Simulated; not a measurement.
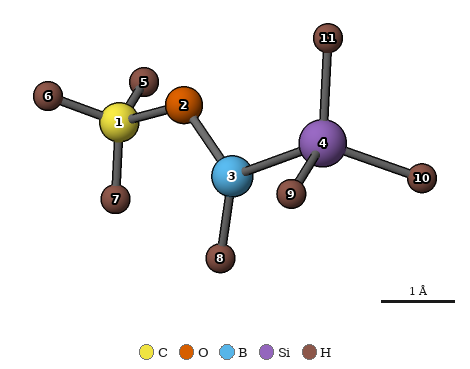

*The starting structure (ball-and-stick view, seen at a tilt; atoms are numbered from 1 in the order of the input).*

Bond lengths as drawn: B–H 1.21 Å, B–O 1.34 Å, B–Si 2.03 Å, C–H 1.09 Å, C–O 1.42 Å and H–Si 1.49 Å.

# Molecular dynamics of CH7BOSi (part 1 of 2)

CH7BOSi, SMILES COB[SiH3], computed with RKS r2SCAN-d4/6-31G*.

The geometry comes from this level: PBE0-D4/def2-TZVP. Figures and captions count atoms from 1; the log counts them from 0 in places.

## Input file
```yaml
crystal:
  periodic: [false, false, false]
  atoms:
    - {symbol: C, position_ang: [-1.637322, 1.189061, -0.641127]}
    - {symbol: O, position_ang: [-0.344493, 0.795358, -0.216932]}
    - {symbol: B, position_ang: [-0.033148, -0.479071, 0.058590]}
    - {symbol: Si, position_ang: [1.848436, -0.925009, 0.660778]}
    - {symbol: H, position_ang: [-1.553961, 1.668606, -1.617963]}
    - {symbol: H, position_ang: [-2.034741, 1.912308, 0.073104]}
    - {symbol: H, position_ang: [-2.308132, 0.328418, -0.707743]}
    - {symbol: H, position_ang: [-0.886638, -1.325977, -0.059417]}
    - {symbol: H, position_ang: [1.812086, -1.551811, 2.014318]}
    - {symbol: H, position_ang: [2.454585, -1.927912, -0.262569]}
    - {symbol: H, position_ang: [2.748626, 0.259229, 0.719662]}
basis:
  gaussian: {orbitals: "6-31G*"}
hamiltonian: {xc: {name: r2SCAN}, dispersion: d4}
md: {timestep: 1 fs, n_steps: 30, ensemble: nvt_nose_hoover, temperature: 1500, initial_velocities: maxwell_boltzmann, seed: 306}
```

Machine: 2 threads of Intel Xeon, 15 GiB of memory available, shared host.

Launch command:
```bash
dft run in.yaml --threads 2 --pin off --events-out ev --progress --plain --max-ram 4352MiB
```

## The program's output
```
Functional definition: r2SCAN
  name "r2SCAN"
  cite "Furness, Kaplan, Ning, Perdew & Sun, J. Phys. Chem. Lett. 11, 8208 (2020) doi:10.1021/acs.jpclett.0c02405"
  cite "Furness, Kaplan, Ning, Perdew & Sun, J. Phys. Chem. Lett. 11, 9248 (2020) doi:10.1021/acs.jpclett.0c03077"
  parent r2scan
  parameter k0 = 0.174
  parameter k1 = 0.065
  parameter a1 = 4.9479
  exchange = r2scan_x(k0 = k0, k1 = k1, a1 = a1)
  correlation = r2scan_c
965 factors; their error is unknown
mean field evaluation 1: about -11745.3384 eV, gradient 4.0e1 eV
mean field evaluation 2: about -11738.8934 eV, gradient 7.0e1 eV
mean field evaluation 4: about -11748.6965 eV, gradient 2.9e0 eV
mean field evaluation 8: about -11748.7207 eV, gradient 5.9e-2 eV
mean field evaluation 16: about -11748.6418 eV, gradient 1.2e-5 eV
mean field -11748.64178715 eV, -431.7546221623 hartree, gradient 1.2e-5 eV, S^2 0.000000; 0 other end points of the search recorded, 0 dependent functions left out
the calculation of the forces begins
reference -11748.64179719 eV, -431.7546225312 hartree; 20, 20 occupied and 58, 58 virtual orbitals, 965 factors
md step     0: t =     0.00 fs  T =  1500.0 K  F+E_penalty+E_count = -11748.68546162 eV  E_kin = 1.745010 eV  conserved = -11746.94045164 eV  (26 SCF iters)
these checks for a lower state are left out or cut short: starts, cluster_reference, orbital_swaps, neighbouring_geometries, increment
965 factors; their error is unknown
mean field -11748.53235879 eV, -431.7506007442 hartree, gradient 9.5e-6 eV, S^2 0.000000; 0 other end points of the search recorded, 0 dependent functions left out
the calculation of the forces begins
reference -11748.53236887 eV, -431.7506011147 hartree; 20, 20 occupied and 58, 58 virtual orbitals, 965 factors
md step     1: t =     1.00 fs  T =  1410.1 K  F+E_penalty+E_count = -11748.57598516 eV  E_kin = 1.640429 eV  conserved = -11746.93555872 eV  (28 SCF iters, 3 dispersion substeps)
[... from here on the SCF iterations and repeated set-up lines of each step are left out, up to the last step ...]
md step     2: t =     2.00 fs  T =  1220.8 K  F+E_penalty+E_count = -11748.34434442 eV  E_kin = 1.420239 eV  conserved = -11746.92413045 eV  (29 SCF iters, 3 dispersion substeps)
md step     3: t =     3.00 fs  T =  1059.7 K  F+E_penalty+E_count = -11748.15481401 eV  E_kin = 1.232762 eV  conserved = -11746.92214452 eV  (28 SCF iters, 3 dispersion substeps)
md step     4: t =     4.00 fs  T =   961.1 K  F+E_penalty+E_count = -11748.04453816 eV  E_kin = 1.118061 eV  conserved = -11746.92669814 eV  (28 SCF iters, 3 dispersion substeps)
md step     5: t =     5.00 fs  T =   880.2 K  F+E_penalty+E_count = -11747.95103872 eV  E_kin = 1.023944 eV  conserved = -11746.92750876 eV  (28 SCF iters, 3 dispersion substeps)
md step     6: t =     6.00 fs  T =   796.4 K  F+E_penalty+E_count = -11747.85244047 eV  E_kin = 0.926500 eV  conserved = -11746.92661056 eV  (28 SCF iters, 3 dispersion substeps)
md step     7: t =     7.00 fs  T =   718.0 K  F+E_penalty+E_count = -11747.75994095 eV  E_kin = 0.835295 eV  conserved = -11746.92563046 eV  (29 SCF iters, 3 dispersion substeps)
md step     8: t =     8.00 fs  T =   667.7 K  F+E_penalty+E_count = -11747.69743013 eV  E_kin = 0.776750 eV  conserved = -11746.92203556 eV  (29 SCF iters, 3 dispersion substeps)
md step     9: t =     9.00 fs  T =   689.3 K  F+E_penalty+E_count = -11747.72092106 eV  E_kin = 0.801857 eV  conserved = -11746.92087230 eV  (29 SCF iters, 3 dispersion substeps)
md step    10: t =    10.00 fs  T =   782.3 K  F+E_penalty+E_count = -11747.83781296 eV  E_kin = 0.910120 eV  conserved = -11746.93008424 eV  (30 SCF iters, 3 dispersion substeps)
md step    11: t =    11.00 fs  T =   846.4 K  F+E_penalty+E_count = -11747.91895195 eV  E_kin = 0.984688 eV  conserved = -11746.93739197 eV  (29 SCF iters, 3 dispersion substeps)
md step    12: t =    12.00 fs  T =   808.3 K  F+E_penalty+E_count = -11747.86726507 eV  E_kin = 0.940324 eV  conserved = -11746.93090170 eV  (28 SCF iters, 3 dispersion substeps)
md step    13: t =    13.00 fs  T =   738.8 K  F+E_penalty+E_count = -11747.77647974 eV  E_kin = 0.859490 eV  conserved = -11746.92181358 eV  (30 SCF iters, 3 dispersion substeps)
md step    14: t =    14.00 fs  T =   732.6 K  F+E_penalty+E_count = -11747.77207923 eV  E_kin = 0.852262 eV  conserved = -11746.92555012 eV  (30 SCF iters, 3 dispersion substeps)
md step    15: t =    15.00 fs  T =   760.3 K  F+E_penalty+E_count = -11747.80918100 eV  E_kin = 0.884543 eV  conserved = -11746.93138260 eV  (29 SCF iters, 3 dispersion substeps)
md step    16: t =    16.00 fs  T =   751.7 K  F+E_penalty+E_count = -11747.79795613 eV  E_kin = 0.874467 eV  conserved = -11746.93134801 eV  (30 SCF iters, 3 dispersion substeps)
md step    17: t =    17.00 fs  T =   690.9 K  F+E_penalty+E_count = -11747.72495710 eV  E_kin = 0.803761 eV  conserved = -11746.93020246 eV  (29 SCF iters, 3 dispersion substeps)
md step    18: t =    18.00 fs  T =   592.4 K  F+E_penalty+E_count = -11747.60709891 eV  E_kin = 0.689168 eV  conserved = -11746.92803965 eV  (27 SCF iters, 3 dispersion substeps)
md step    19: t =    19.00 fs  T =   499.6 K  F+E_penalty+E_count = -11747.49055857 eV  E_kin = 0.581158 eV  conserved = -11746.92052646 eV  (30 SCF iters, 3 dispersion substeps)
md step    20: t =    20.00 fs  T =   498.6 K  F+E_penalty+E_count = -11747.48651028 eV  E_kin = 0.580051 eV  conserved = -11746.91859400 eV  (30 SCF iters, 3 dispersion substeps)
md step    21: t =    21.00 fs  T =   596.1 K  F+E_penalty+E_count = -11747.61198029 eV  E_kin = 0.693506 eV  conserved = -11746.93180460 eV  (30 SCF iters, 3 dispersion substeps)
md step    22: t =    22.00 fs  T =   655.8 K  F+E_penalty+E_count = -11747.68621855 eV  E_kin = 0.762868 eV  conserved = -11746.93813704 eV  (30 SCF iters, 3 dispersion substeps)
md step    23: t =    23.00 fs  T =   610.4 K  F+E_penalty+E_count = -11747.62088622 eV  E_kin = 0.710078 eV  conserved = -11746.92715287 eV  (30 SCF iters, 3 dispersion substeps)
md step    24: t =    24.00 fs  T =   570.1 K  F+E_penalty+E_count = -11747.56478645 eV  E_kin = 0.663219 eV  conserved = -11746.91944935 eV  (30 SCF iters, 3 dispersion substeps)
md step    25: t =    25.00 fs  T =   618.3 K  F+E_penalty+E_count = -11747.62585629 eV  E_kin = 0.719263 eV  conserved = -11746.92611275 eV  (30 SCF iters, 3 dispersion substeps)
md step    26: t =    26.00 fs  T =   697.2 K  F+E_penalty+E_count = -11747.71946948 eV  E_kin = 0.811042 eV  conserved = -11746.92985398 eV  (30 SCF iters, 3 dispersion substeps)
md step    27: t =    27.00 fs  T =   750.3 K  F+E_penalty+E_count = -11747.77791020 eV  E_kin = 0.872808 eV  conserved = -11746.92872248 eV  (29 SCF iters, 3 dispersion substeps)
md step    28: t =    28.00 fs  T =   776.4 K  F+E_penalty+E_count = -11747.80538775 eV  E_kin = 0.903186 eV  conserved = -11746.92822927 eV  (28 SCF iters, 3 dispersion substeps)
md step    29: t =    29.00 fs  T =   785.4 K  F+E_penalty+E_count = -11747.81177294 eV  E_kin = 0.913734 eV  conserved = -11746.92662319 eV  (28 SCF iters, 3 dispersion substeps)
these checks for a lower state are left out or cut short: starts, cluster_reference, orbital_swaps, neighbouring_geometries, increment
965 factors; their error is unknown
mean field -11747.78305548 eV, -431.7230643554 hartree, gradient 1.2e-5 eV, S^2 0.000000; 0 other end points of the search recorded, 0 dependent functions left out
the calculation of the forces begins
reference -11747.78306568 eV, -431.7230647305 hartree; 20, 20 occupied and 58, 58 virtual orbitals, 965 factors
965 factors; their error is unknown
mean field evaluation 256: about -11747.8643 eV, gradient 8.0e-2 eV
mean field -11747.78305548 eV, -431.7230643554 hartree, gradient 1.2e-5 eV, S^2 0.000000; 1 other end points of the search recorded, 0 dependent functions left out
the calculation of the forces begins
reference -11747.78306568 eV, -431.7230647305 hartree; 20, 20 occupied and 58, 58 virtual orbitals, 965 factors
md step    30: t =    30.00 fs  T =   802.1 K  F+E_penalty+E_count = -11747.82532214 eV  E_kin = 0.933167 eV  conserved = -11746.92343310 eV  (27 SCF iters, 3 dispersion substeps)
```

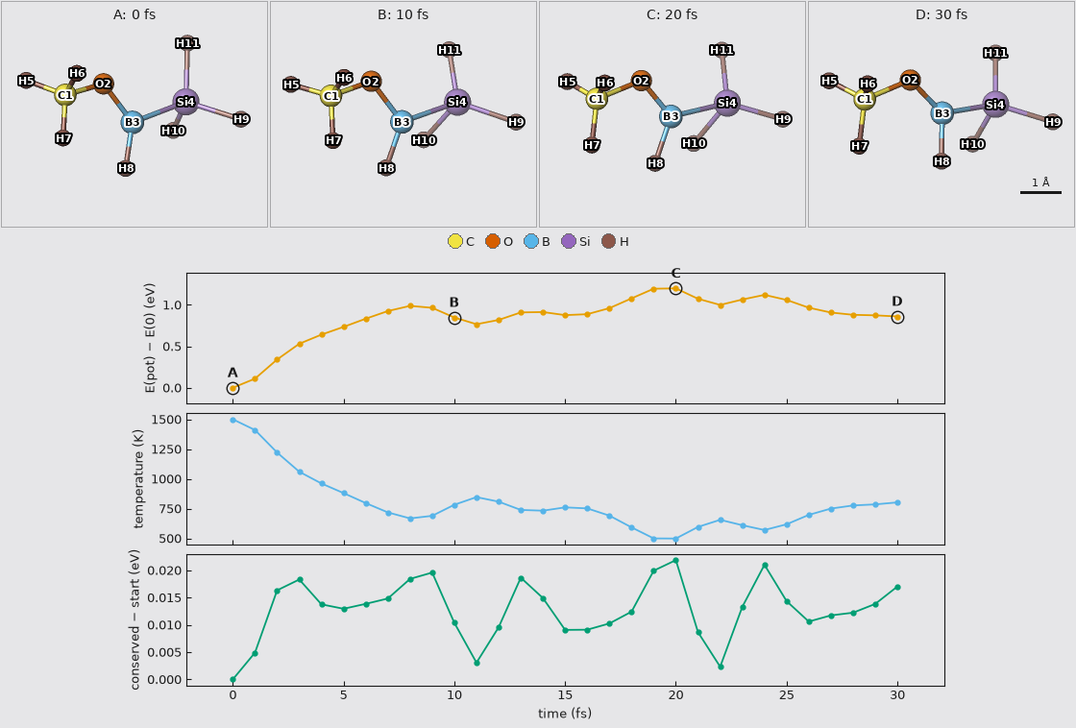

*Frames of the molecular dynamics (ball-and-stick, seen at a tilt) above the curves, on which the letters mark them.*

The trajectory kept here has 31 frames over 30 fs. The temperature starts at 1500 K, ranges from 499 to 1500 K and averages 666 K over the second half. The potential energy ends 0.860 eV above its first value. The conserved quantity stays within 0.022 eV. After an unweighted best fit of the last frame on the first, the root-mean-square displacement is 0.37 Å.

```
Total energy: -11747.82533235 eV, -431.7246180018 hartree
Atom 0 at    -1.754583     1.139852    -0.831996 Å, force    -1.013656    -2.130103     1.767592 eV/Å
Atom 1 at    -0.500335     0.963363    -0.105799 Å, force     0.823662    -1.139174    -0.527444 eV/Å
Atom 2 at     0.071062    -0.286676     0.158084 Å, force    -1.795859     0.508575     0.517882 eV/Å
Atom 3 at     1.936539    -1.035127     0.681023 Å, force     0.304035     0.421272    -0.618023 eV/Å
Atom 4 at    -1.620169     1.703373    -1.698313 Å, force     1.089215     0.706143    -1.962655 eV/Å
Atom 5 at    -2.420369     1.837083    -0.265533 Å, force     0.259846    -1.059569     0.320675 eV/Å
Atom 6 at    -2.248596     0.110694    -1.126822 Å, force     0.787469     1.929220     0.878936 eV/Å
Atom 7 at    -0.707334    -1.239328     0.135461 Å, force     0.152543     0.270760    -0.375799 eV/Å
Atom 8 at     2.328877    -1.871419     1.854990 Å, force    -0.660751     0.251236     0.394871 eV/Å
Atom 9 at     2.077695    -2.089550    -0.357909 Å, force    -0.070143    -0.040823    -0.359921 eV/Å
Atom 10 at     3.120189    -0.163385     0.496896 Å, force     0.123639     0.282464    -0.036114 eV/Å
Dipole moment:    -0.468485     0.185237    -0.177150 e Å
```

## Trajectory as extended XYZ (Å, eV, eV/Å), 31 frames, from step=0 to step=30
```
11
Properties=species:S:1:pos:R:3:forces:R:3 step=0 time_fs=0.0 energy=-11748.68546 temperature=1500.0
C    -1.6373    1.1891   -0.6411   -0.2495   0.0061  -0.0717
O    -0.3445    0.7954   -0.2169    0.3140   0.2620   0.0505
B    -0.0331   -0.4791    0.0586    0.0513  -0.2654   0.0533
Si    1.8484   -0.9250    0.6608   -0.0785   0.0428  -0.0290
H    -1.5540    1.6686   -1.6180    0.0312   0.0601  -0.1164
H    -2.0347    1.9123    0.0731   -0.0288   0.0908   0.0950
H    -2.3081    0.3284   -0.7077   -0.1041  -0.0989  -0.0152
H    -0.8866   -1.3260   -0.0594   -0.0625  -0.0643  -0.0078
H     1.8121   -1.5518    2.0143    0.0246  -0.0285   0.0473
H     2.4546   -1.9279   -0.2626    0.0430  -0.0391  -0.0176
H     2.7486    0.2592    0.7197    0.0594   0.0342   0.0116
11
Properties=species:S:1:pos:R:3:forces:R:3 step=1 time_fs=1.0 energy=-11748.57598 temperature=1410.1
C    -1.6334    1.1822   -0.6482    0.0235   1.8732  -0.9205
O    -0.3555    0.8081   -0.2150    0.8808  -0.2722   0.0846
B    -0.0419   -0.4778    0.0649    0.2404   0.0882  -0.0879
Si    1.8565   -0.9307    0.6672   -0.1184   0.6978  -0.4983
H    -1.6244    1.7059   -1.6495    0.4030  -0.5840   0.7888
H    -2.0333    1.9079    0.0571   -0.1549   0.1163   0.2606
H    -2.2631    0.3439   -0.7063   -1.1673  -1.3504  -0.1211
H    -0.8691   -1.3481   -0.1039   -0.0615   0.0905   0.0508
H     1.8360   -1.5691    1.9918    0.0773  -0.1687   0.3969
H     2.3965   -1.9213   -0.3026    0.1230  -0.1123  -0.0286
H     2.7867    0.2689    0.6787   -0.2459  -0.3785   0.0748
11
Properties=species:S:1:pos:R:3:forces:R:3 step=2 time_fs=2.0 energy=-11748.34434 temperature=1220.8
C    -1.6294    1.1768   -0.6560   -0.1187   3.2488  -1.4039
O    -0.3660    0.8207   -0.2129    1.4637  -0.7673   0.1497
B    -0.0505   -0.4765    0.0711    0.3896   0.3559  -0.2287
Si    1.8645   -0.9362    0.6735   -0.1635   1.1818  -0.9809
H    -1.6910    1.7377   -1.6735    0.8077  -1.0549   1.3210
H    -2.0333    1.9047    0.0436   -0.2542   0.0864   0.3572
H    -2.2293    0.3464   -0.7060   -1.9031  -2.2122  -0.2009
H    -0.8522   -1.3694   -0.1478   -0.0236   0.2796   0.1262
H     1.8606   -1.5880    1.9731    0.1323  -0.2965   0.6822
H     2.3397   -1.9158   -0.3429    0.1638  -0.1200   0.0209
H     2.8225    0.2750    0.6385   -0.4940  -0.7015   0.1573
11
Properties=species:S:1:pos:R:3:forces:R:3 step=3 time_fs=3.0 energy=-11748.15481 temperature=1059.7
C    -1.6256    1.1741   -0.6649   -1.0543   3.3384  -1.5393
O    -0.3756    0.8328   -0.2108    1.9989  -1.2033   0.2243
B    -0.0587   -0.4748    0.0771    0.5229   0.5561  -0.3621
Si    1.8725   -0.9413    0.6794   -0.2429   1.4357  -1.3861
H    -1.7499    1.7593   -1.6848    1.1783  -1.3068   1.4720
H    -2.0357    1.9022    0.0335   -0.3188  -0.0009   0.3854
H    -2.2136    0.3277   -0.7077   -1.8096  -1.9441  -0.2116
H    -0.8355   -1.3880   -0.1906    0.0241   0.4726   0.2157
H     1.8864   -1.6098    1.9609    0.1838  -0.3670   0.8223
H     2.2843   -1.9115   -0.3830    0.1792  -0.0705   0.1325
H     2.8535    0.2743    0.5997   -0.6616  -0.9102   0.2469
11
Properties=species:S:1:pos:R:3:forces:R:3 step=4 time_fs=4.0 energy=-11748.04454 temperature=961.1
C    -1.6226    1.1740   -0.6751   -2.4816   2.3136  -1.3538
O    -0.3840    0.8442   -0.2086    2.4148  -1.5647   0.2828
B    -0.0665   -0.4727    0.0828    0.6583   0.7153  -0.4787
Si    1.8804   -0.9459    0.6849   -0.3704   1.4473  -1.6376
H    -1.7974    1.7685   -1.6821    1.4711  -1.3474   1.3059
H    -2.0412    1.8998    0.0271   -0.3478  -0.1304   0.3587
H    -2.2153    0.2905   -0.7114   -1.0694  -0.7343  -0.1785
H    -0.8186   -1.4021   -0.2313    0.0570   0.6360   0.3104
H     1.9141   -1.6351    1.9566    0.2229  -0.3465   0.7710
H     2.2308   -1.9078   -0.4219    0.1868   0.0125   0.2882
H     2.8782    0.2650    0.5633   -0.7418  -1.0015   0.3316
11
Properties=species:S:1:pos:R:3:forces:R:3 step=5 time_fs=5.0 energy=-11747.95104 temperature=880.2
C    -1.6215    1.1758   -0.6864   -3.7092   0.9741  -0.8110
O    -0.3909    0.8547   -0.2061    2.6529  -1.8373   0.3051
B    -0.0737   -0.4699    0.0880    0.8032   0.8570  -0.5696
Si    1.8881   -0.9499    0.6898   -0.5519   1.2444  -1.7112
H    -1.8310    1.7647   -1.6668    1.6476  -1.1732   0.8433
H    -2.0500    1.8961    0.0241   -0.3463  -0.2753   0.2901
H    -2.2273    0.2462   -0.7168   -0.2642   0.5777  -0.1487
H    -0.8011   -1.4101   -0.2690    0.0587   0.7417   0.3979
H     1.9438   -1.6637    1.9597    0.2408  -0.2312   0.5443
H     2.1789   -1.9040   -0.4580    0.2010   0.1005   0.4585
H     2.8958    0.2460    0.5301   -0.7326  -0.9784   0.4013
11
Properties=species:S:1:pos:R:3:forces:R:3 step=6 time_fs=6.0 energy=-11747.85244 temperature=796.4
C    -1.6235    1.1783   -0.6983   -4.3428  -0.2564   0.1390
O    -0.3963    0.8641   -0.2035    2.6886  -2.0097   0.2857
B    -0.0801   -0.4663    0.0928    0.9589   0.9981  -0.6277
Si    1.8957   -0.9536    0.6941   -0.7930   0.8792  -1.6358
H    -1.8487    1.7497   -1.6435    1.6643  -0.7517   0.0515
H    -2.0622    1.8898    0.0239   -0.3236  -0.3993   0.1900
H    -2.2417    0.2074   -0.7236    0.2951   1.4909  -0.1389
H    -0.7830   -1.4110   -0.3029    0.0214   0.7713   0.4654
H     1.9759   -1.6945    1.9680    0.2327  -0.0497   0.2116
H     2.1291   -1.8993   -0.4897    0.2286   0.1697   0.6128
H     2.9064    0.2177    0.5008   -0.6301  -0.8425   0.4465
11
Properties=species:S:1:pos:R:3:forces:R:3 step=7 time_fs=7.0 energy=-11747.75994 temperature=718.0
C    -1.6289    1.1807   -0.7101   -4.3419  -1.3551   1.4698
O    -0.4000    0.8722   -0.2008    2.5347  -2.0801   0.2359
B    -0.0857   -0.4618    0.0970    1.1249   1.1464  -0.6470
Si    1.9030   -0.9570    0.6978   -1.1000   0.4102  -1.4637
H    -1.8505    1.7275   -1.6197    1.5007  -0.0794  -1.0589
H    -2.0774    1.8796    0.0256   -0.2902  -0.4662   0.0643
H    -2.2533    0.1829   -0.7317    0.5874   1.9428  -0.1470
H    -0.7648   -1.4045   -0.3324   -0.0551   0.7168   0.5024
H     2.0102   -1.7258    1.9783    0.1996   0.1540  -0.1416
H     2.0813   -1.8929   -0.5156    0.2694   0.2048   0.7274
H     2.9109    0.1813    0.4757   -0.4294  -0.5942   0.4584
11
Properties=species:S:1:pos:R:3:forces:R:3 step=8 time_fs=8.0 energy=-11747.69743 temperature=667.7
C    -1.6379    1.1820   -0.7207   -3.8719  -2.2194   2.8489
O    -0.4022    0.8791   -0.1978    2.2302  -2.0609   0.1819
B    -0.0903   -0.4564    0.1006    1.2994   1.2999  -0.6234
Si    1.9099   -0.9602    0.7011   -1.4741  -0.1079  -1.2398
H    -1.8379    1.7046   -1.6060    1.2361   0.6657  -2.1927
H    -2.0954    1.8650    0.0278   -0.2543  -0.4484  -0.0777
H    -2.2594    0.1770   -0.7413    0.6650   1.9947  -0.1682
H    -0.7471   -1.3912   -0.3571   -0.1652   0.5808   0.5026
H     2.0465   -1.7556    1.9873    0.1471   0.3398  -0.4478
H     2.0362   -1.8845   -0.5344    0.3191   0.1983   0.7869
H     2.9114    0.1393    0.4549   -0.1314  -0.2426   0.4294
11
Properties=species:S:1:pos:R:3:forces:R:3 step=9 time_fs=9.0 energy=-11747.72092 temperature=689.3
C    -1.6499    1.1814   -0.7290   -3.1667  -2.4200   3.4972
O    -0.4030    0.8848   -0.1948    1.8209  -1.9715   0.1526
B    -0.0937   -0.4497    0.1036    1.4761   1.4437  -0.5572
Si    1.9163   -0.9634    0.7039   -1.8952  -0.6154  -0.9944
H    -1.8135    1.6880   -1.6133    1.0458   1.0508  -2.6279
H    -2.1159    1.8461    0.0293   -0.2231  -0.3286  -0.2104
H    -2.2590    0.1902   -0.7524    0.5431   1.6531  -0.2002
H    -0.7309   -1.3723   -0.3770   -0.2967   0.3782   0.4670
H     2.0841   -1.7822    1.9919    0.0824   0.4816  -0.6686
H     1.9941   -1.8743   -0.5458    0.3722   0.1489   0.7831
H     2.9105    0.0949    0.4383    0.2413   0.1793   0.3588
```

The run behind this (11 atoms in its input) took 41 s on 2 threads of Intel Xeon Platinum 8488C. The machine was shared, so the time is rough. The program was a development build.
